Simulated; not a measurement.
# Ga2Cu (P4/mmm) as a reference phase

A reference phase for chemical potentials: Ga2Cu (P4/mmm).

Main program and level: unnamed code; plane-wave PAW DFT, r2SCAN; relaxation of a reference phase for chemical potentials; PAW set soft_1.

**1. The structure**

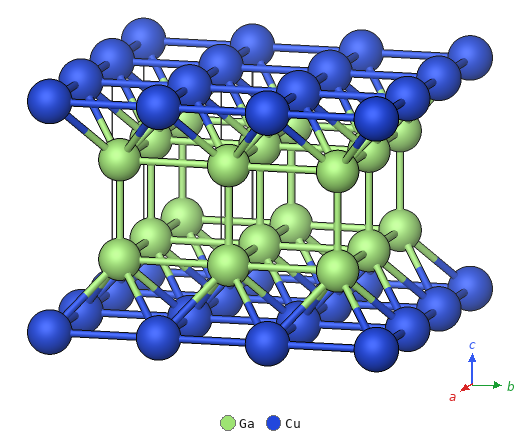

The cell as given, slightly off an axis (gallium green, copper blue). 3×3×1 cells are drawn. Some periodic images of atoms are drawn too.

**2. Reference phase**

Cell and atoms are relaxed together, until forces and stress fall under their thresholds.

File r2scan/input.yaml:

```yaml
crystal:
  lattice:
    - [2.7994357, 0.0, 0.0]
    - [0.0, 2.7994357, 0.0]
    - [0.0, 0.0, 5.8033406]
  atoms:
    - { symbol: Ga, position: [0.5, 0.5, 0.28432271] }
    - { symbol: Ga, position: [0.5, 0.5, 0.71567729] }
    - { symbol: Cu, position: [0.0, 0.0, 0.0] }
basis:
  ecutwfc: 500
  xc_grid: 2
hamiltonian:
  xc: r2scan
  pseudopotentials: { kind: paw, paw: { folder: soft_1 } }
kpoints:
  mp_grid: { grid: [14, 14, 7] }
scf:
  occupations: { method: fermi_dirac, width: 0.05 }
  max_iter: 150
output:
  forces: true
  stress: true
relax:
  f_tol: 0.01
  max_steps: 60
  cell: {}
checkpoint:
  write: "../r2scan.run"
  compress: false
  write_wavefunctions: false
  write_every: 100000
```

Command:

```
dft run input.yaml --threads 4 --pin off --max-ram 6594MiB --backend cpu --events-out ev --progress --plain --runs-dir out
```

Numbers of over 12 decimals in the logs are rounded to 6 here.

The log of the run:

```text
[... repeated set-up lines and file paths are left out, and long positions are rounded to six places ...]
Engine: dft, aarch64-unknown-linux-gnu
Pseudopotentials: kind: paw
Pseudopotential: Ga, paw, valence charge 13, recommended cutoff 500 eV (meta_gga), soft_1/Ga.paw
Pseudopotential: Cu, paw, valence charge 19, recommended cutoff 500 eV (meta_gga), soft_1/Cu.paw
Functional definition: r2SCAN
  parameter k0 = 0.174
  parameter k1 = 0.065
  parameter a1 = 4.9479
  exchange = r2scan_x(k0 = k0, k1 = k1, a1 = a1)
  correlation = r2scan_c
Crystal: 3 atoms, lattice volume = 45.480 Å³
Basis set: ecut = 500 eV, 1165 PW (Γ), exchange–correlation on 48×48×90 points (8 copies of the dense FFT grid, shifted against one another)
Bands: 27, of which v1, the nominal top of the filled ones, is band 23 counted from 1 (22 counted from 0)
Symmetry: 16 space group operations
Space group: P4/mmm (ITA 123), of the structure as read, at distance tolerance 3.6e-5 Å
k-points: 144 of 1372
Non-local potential: Ga, projectors of the file, l = 0: 2, l = 1: 2, l = 2: 3, l = 3: 1
Non-local potential: Cu, projectors of the file, l = 0: 3, l = 1: 2, l = 2: 3, l = 3: 1
PAW form: soft (Blöchl's): semilocal exchange-correlation on the pseudo side does not see the compensation charge
PAW frozen core: Ga, regenerated for the run's functional (the file was generated under x = pbe(κ = 0.804, μ = 0.219515), c = pbe(β = 0.066725))
PAW frozen core: Cu, regenerated for the run's functional (the file was generated under x = pbe(κ = 0.804, μ = 0.219515), c = pbe(β = 0.066725))
PAW one-centre angular grid: Ga, 590 points (default); XC on 160 Gauss nodes
PAW one-centre angular grid: Cu, 590 points (default); XC on 160 Gauss nodes
Initial density: superposition of atomic densities (chi_scale 0.1, normalization cell, long waves kept (reshape's long-wave potential 0.02 eV rms))
Initial wavefunctions: pseudopotential atomic-orbital guess
Functional: x = r2scan, c = r2scan; τ floored in thin density (d = 2e-4 eV/Å³)
SCF iter   1: F=—  HF=-14213.610271 eV  |F-HF|=—  |Δ(HF+E_count)|=         —  Δρ=2.25e-1  dr2=1.76e1  dr2_τ=2.88e-2  ethr=3.10e-3  ⟨swp⟩=4.4  Hψ=13792  notcnv=0
preconditioner: auto → Kerker (q_TF=auto, 2.723 Å⁻¹)  [metal: Δε(μ)=0.036 eV  Ē_g=14.707 eV  σ=0.050 eV  W_gap=0.18  n_scr=16 (ndim 8)  ℏωp=33.5 eV  f_vac=0.000  D(μ)=0.98/eV (n_scr^D=2)]
SCF iter   2: F=—  HF=-14213.877330 eV  |F-HF|=—  |Δ(HF+E_count)|=   2.67e-1  Δρ=1.52e-1  dr2=4.93e0  dr2_τ=1.56e-1  ethr=3.10e-3  ⟨swp⟩=4.0  Hψ=11098  notcnv=0  defer=28
SCF iter   3: F=—  HF=-14211.965594 eV  |F-HF|=—  |Δ(HF+E_count)|=    1.91e0  Δρ=3.00e-2  dr2=3.49e-1  dr2_τ=1.33e-2  ethr=3.10e-3  ⟨swp⟩=2.7  Hψ=9084  notcnv=0  defer=40
SCF iter   4: F=—  HF=-14211.958899 eV  |F-HF|=—  |Δ(HF+E_count)|=   6.69e-3  Δρ=1.53e-2  dr2=6.27e-2  dr2_τ=9.42e-4  ethr=7.75e-4  ⟨swp⟩=2.0  Hψ=6351  notcnv=0  defer=39
SCF iter   5: F=—  HF=-14212.040560 eV  |F-HF|=—  |Δ(HF+E_count)|=   8.17e-2  Δρ=1.94e-2  dr2=1.11e-1  dr2_τ=2.00e-4  ethr=1.39e-4  ⟨swp⟩=2.4  Hψ=6230  notcnv=0  defer=39
SCF iter   6: F=—  HF=-14212.029848 eV  |F-HF|=—  |Δ(HF+E_count)|=   1.07e-2  Δρ=7.19e-3  dr2=2.07e-2  dr2_τ=1.84e-4  ethr=1.39e-4  ⟨swp⟩=2.0  Hψ=5186  notcnv=0  defer=39
SCF iter   7: F=—  HF=-14212.027580 eV  |F-HF|=—  |Δ(HF+E_count)|=   2.27e-3  Δρ=4.30e-3  dr2=8.27e-3  dr2_τ=3.02e-5  ethr=4.60e-5  ⟨swp⟩=1.0  Hψ=3850  notcnv=0  defer=39
SCF iter   8: F=—  HF=-14212.026404 eV  |F-HF|=—  |Δ(HF+E_count)|=   1.18e-3  Δρ=1.01e-3  dr2=4.31e-4  dr2_τ=6.82e-6  ethr=1.84e-5  ⟨swp⟩=1.9  Hψ=4527  notcnv=0  defer=39
SCF iter   9: F=—  HF=-14212.026403 eV  |F-HF|=—  |Δ(HF+E_count)|=   1.37e-6  Δρ=6.69e-4  dr2=2.16e-4  dr2_τ=5.95e-7  ethr=9.59e-7  ⟨swp⟩=1.0  Hψ=4156  notcnv=0  defer=39
SCF iter  10: F=—  HF=-14212.026372 eV  |F-HF|=—  |Δ(HF+E_count)|=   3.11e-5  Δρ=4.09e-5  dr2=9.80e-7  dr2_τ=2.41e-8  ethr=4.79e-7  ⟨swp⟩=2.0  Hψ=4598  notcnv=0  defer=39
SCF iter  11: F=—  HF=-14212.026367 eV  |F-HF|=—  |Δ(HF+E_count)|=   4.13e-6  Δρ=1.34e-5  dr2=1.40e-7  dr2_τ=4.06e-9  ethr=2.18e-9  ⟨swp⟩=2.7  Hψ=6924  notcnv=0  defer=39
SCF iter  12: F=-14212.026367 eV  HF=-14212.026367 eV  |F-HF|=1.15e-9  |Δ(HF+E_count)|=   2.47e-8  Δρ=5.75e-6  dr2=1.26e-8  dr2_τ=2.00e-10  ethr=2.22e-10  ⟨swp⟩=4.0  Hψ=13732  notcnv=0
SCF 1 converged in 12 iterations: F = -14212.026367 eV  dr2 = 1.26e-8
  greatest PAW one-centre occupation: 1.001 electrons in one spin orbital (limit 2), on the Cu atom at site 2 (counted from 0), in its partial waves of l = 0
relax step   1: F+E_penalty+E_count = -14212.02636743 eV  Δ(F+E_penalty+E_count) = +0.000e0 eV  max|allowed force component| = 2.584e-2 eV/Å  Δτ_max = 0.0000 Å  P = -0.026 GPa  Ω = 45.480 Å³  (12 SCF iters, dr2 threshold 1.00e-7 eV, accepted)
[... the SCF cycles and remarks between the steps are left out from here to the last step ...]
relax step   2: F+E_penalty+E_count = -14212.02936637 eV  Δ(F+E_penalty+E_count) = -2.999e-3 eV  max|allowed force component| = 2.710e-3 eV/Å  Δτ_max = 0.0030 Å  P = -0.181 GPa  Ω = 45.598 Å³  energy of the carried Pulay correction = -5.527e-5 eV  (6 SCF iters, dr2 threshold 3.00e-7 eV, accepted)
relax step   3: F+E_penalty+E_count = -14212.02975807 eV  Δ(F+E_penalty+E_count) = -3.917e-4 eV  max|allowed force component| = 2.285e-3 eV/Å  Δτ_max = 0.0020 Å  P = +0.018 GPa  Ω = 45.536 Å³  energy of the carried Pulay correction = -2.617e-5 eV  (6 SCF iters, dr2 threshold 3.00e-7 eV, accepted)
Initial wavefunctions: pseudopotential atomic-orbital guess (no wavefunctions were taken with the density)
iter 1 solved again at ethr=2.95e-9 eV; its pass at ethr=3.10e-3 eV (dr2=1.33e-6 eV) is discarded
SCF iter   1: F=—  HF=-14212.029745 eV  |F-HF|=—  |Δ(HF+E_count)|=         —  Δρ=1.13e-4  dr2=2.23e-7  dr2_τ=1.43e-7  ethr=2.95e-9  ⟨swp⟩=4.0  Hψ=26909  notcnv=0
SCF iter   2: F=—  HF=-14212.029770 eV  |F-HF|=—  |Δ(HF+E_count)|=   2.45e-5  Δρ=6.12e-5  dr2=1.69e-7  dr2_τ=2.37e-7  ethr=4.95e-10  ⟨swp⟩=2.0  Hψ=6577  notcnv=0
SCF iter   3: F=—  HF=-14212.029777 eV  |F-HF|=—  |Δ(HF+E_count)|=   7.67e-6  Δρ=2.69e-5  dr2=6.29e-8  dr2_τ=4.21e-8  ethr=3.76e-10  ⟨swp⟩=2.0  Hψ=6889  notcnv=0
SCF iter   4: F=—  HF=-14212.029779 eV  |F-HF|=—  |Δ(HF+E_count)|=   1.63e-6  Δρ=7.24e-6  dr2=1.57e-8  dr2_τ=4.72e-10  ethr=1.40e-10  ⟨swp⟩=2.0  Hψ=7091  notcnv=0
SCF iter   5: F=—  HF=-14212.029779 eV  |F-HF|=—  |Δ(HF+E_count)|=   1.85e-8  Δρ=3.78e-6  dr2=2.68e-9  dr2_τ=6.80e-10  ethr=3.48e-11  ⟨swp⟩=2.9  Hψ=6934  notcnv=0
SCF iter   6: F=—  HF=-14212.029779 eV  |F-HF|=—  |Δ(HF+E_count)|=   2.63e-8  Δρ=1.67e-6  dr2=1.52e-9  dr2_τ=7.13e-12  ethr=5.96e-12  ⟨swp⟩=2.0  Hψ=5113  notcnv=0
SCF iter   7: F=—  HF=-14212.029779 eV  |F-HF|=—  |Δ(HF+E_count)|=  3.06e-10  Δρ=2.92e-7  dr2=8.73e-11  dr2_τ=9.64e-12  ethr=3.38e-12  ⟨swp⟩=2.0  Hψ=4997  notcnv=0
SCF iter   8: F=—  HF=-14212.029779 eV  |F-HF|=—  |Δ(HF+E_count)|=  1.46e-11  Δρ=1.33e-7  dr2=3.30e-11  dr2_τ=1.84e-13  ethr=1.00e-12  ⟨swp⟩=5.0  Hψ=17398  notcnv=0
SCF iter   9: F=-14212.029779 eV  HF=-14212.029779 eV  |F-HF|=3.64e-12  |Δ(HF+E_count)|=  1.82e-12  Δρ=1.18e-7  dr2=5.76e-12  dr2_τ=1.02e-13  ethr=1.00e-12  ⟨swp⟩=5.0  Hψ=16652  notcnv=0
SCF 4 converged in 9 iterations: F = -14212.029779 eV  dr2 = 5.76e-12
relax step   4: F+E_penalty+E_count = -14212.02977902 eV  Δ(F+E_penalty+E_count) = -2.094e-5 eV  max|allowed force component| = 2.348e-3 eV/Å  Δτ_max = 0.0000 Å  P = +0.018 GPa  Ω = 45.536 Å³  stress off target by 3.95e-2 GPa  SCF on the basis re-selected at this cell (its energy is not comparable with the rows above)  (9 SCF iters)
basis re-selected at this cell: Δ(F+E_penalty+E_count) = -2.094e-5 eV, ΔP = +0.000 GPa vs the last step (what re-selecting the basis moved, of the pressure what is left beyond the Pulay correction that the steps carried, after the strain that the cell walked [...]
SCF converged after 9 iterations
Free energy (F): -14212.029779 eV
Harris-Foulkes:  -14212.029779 eV  (|F-HF|=3.64e-12)
Internal energy: -14212.023318 eV  (E = F + TS)
E sigma→0 (E₀):  -14212.026549 eV
Entropy (-TS):   -0.006461 eV (-2.154 meV/atom)
Fermi energy:    12.483886 eV
--- Per-component energies (eV) ---
  E_band       = -496.266419
  E_kinetic    = 482.810990
  E_local      = -8067.433568  (includes V_loc(G=0)·N_el)
  E_nonlocal   = 710.856649
  E_hartree    = 4095.994903
  E_xc         = -178.191179
  E_vxc        = -208.077763  (∫ρ·V_xc dr)
  E_paw        = -5838.459982  (= ΣΔE_a)
  E_vpaw       = -1618.770318  (= ΣTr[D̂ρ^β])
  E_aug_tail   = 0.000493  (compensation charges beyond the density's cutoff)
  E_vtau       = 12.357518  (kinetic-family band-sum trace: ∫τ·v_τ [+ j·A + Jᵃ·Aᵃ] dr)
  E_ewald      = -5415.994387
  E_core_change = -1.607237  (= ΣΔE_core)
  E_smearing   = -0.006461  (= −TS)
  E_closure    = -0.000000  (closes the sum)
  Σ components = -14212.029779   (vs F -14212.029779, Δ=0.00e0)
--- Forces (eV/Å), atoms counted from 1 ---
  atom   1  Ga     0.00000000     0.00000000    -0.00234814
  atom   2  Ga     0.00000000     0.00000000     0.00234814
  atom   3  Cu    -0.00000000    -0.00000000     0.00000000
  max |Σ_I F_I| component: 4.34e-19 eV/Å
--- Stress (GPa, compression-positive) ---
        0.007312       0.000000       0.000000
        0.000000       0.007312       0.000000
        0.000000       0.000000       0.039530
  P = ⅓ Tr σ = 0.0181 GPa (0.181 kbar)
--- Relaxed structure (3 steps of the walk, 3 accepted, 1 SCFs on fresh bases) ---
  F+E_penalty+E_count = -14212.02977902 eV   max|allowed force component| = 2.348e-3 eV/Å   (the final SCF, on the basis selected at the relaxed cell)
  cell:  # Å, volume = 45.5356 Å³
    - [2.817085, 0.0, 0.0]
    - [0.0, 2.817085, 0.0]
    - [0.0, 0.0, 5.737882]
  atoms:
    - { symbol: Ga, position: [0.5, 0.5, 0.283470] }
    - { symbol: Ga, position: [0.5, 0.5, 0.716530] }
    - { symbol: Cu, position: [0, 0, 0] }
```

Elapsed: 26 s, on 4 threads of Arm Neoverse V1, shared host; peak memory 0.52 GiB.

The steps of the relaxation:

```csv
step,energy less that of the first step (eV),largest force component (eV/Å),pressure (GPa),volume (Å³)
1,0.0000,0.0258,-0.03,45.48
2,-0.0030,0.0027,-0.18,45.60
3,-0.0034,0.0023,0.02,45.54
4*,-0.0034,0.0023,0.02,45.54
```

Relaxation steps marked * repeat the geometry before them on a plane-wave basis chosen anew for their cell, so energy and pressure can jump there.

Forces are held to the 16 operations that the run works with; a distortion that breaks them can't arise in this run.

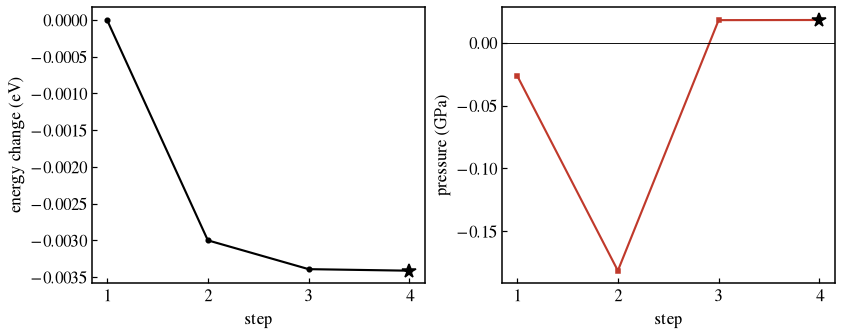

Energy and pressure along the relaxation. Stars mark steps on a basis chosen anew.

```csv
"conventional cell, symmetrised",before,after,change
a (Å),2.799,2.817,+0.6 %
b (Å),2.799,2.817,+0.6 %
c (Å),5.803,5.738,-1.1 %
volume (Å³/atom),15.16,15.18,+0.1 %
```

Final coordinates:

```
Ga Cu
1.0
     2.81708    0.00000    0.00000
     0.00000    2.81708    0.00000
     0.00000    0.00000    5.73788
Ga Cu
2 1
Cartesian
  1.4085 1.4085 1.6265
  1.4085 1.4085 4.1114
  0.0000 0.0000 0.0000
```

Numbers from this step:

```yaml
energy_per_atom_on_the_program_s_zero: -4737.3422 eV
```

The relaxation ends with a largest force component of 0.0023 eV/Å and a pressure of 0.02 GPa.

**3. What came out**

```yaml
formation_energy_from_ga_alpha_ga_cmce_and_cu_fcc: -0.078 eV/atom
volume_per_atom_start_and_end: 15.16 and 15.18 Å³
cell_vectors_at_the_end_lengths: 2.817, 2.817, 5.738 Å
```

In words: The cell grew by 0.1 % in volume. The energy per atom is on the program's own zero and has a meaning only in differences between runs alike.

[Logs are printed without paths, hosts, clocks, repeated set-up lines and the standing remarks that a program may print on its own settings, such as how far it seeks lower states.]

[Elemental Th, Pa, Ac and Ra were run at their measured lattice, without relaxation.]

[Hosts, paths, dates, database ids (printed as entryN), source tags and the programs' standing remarks are cut or masked in the printed files.]
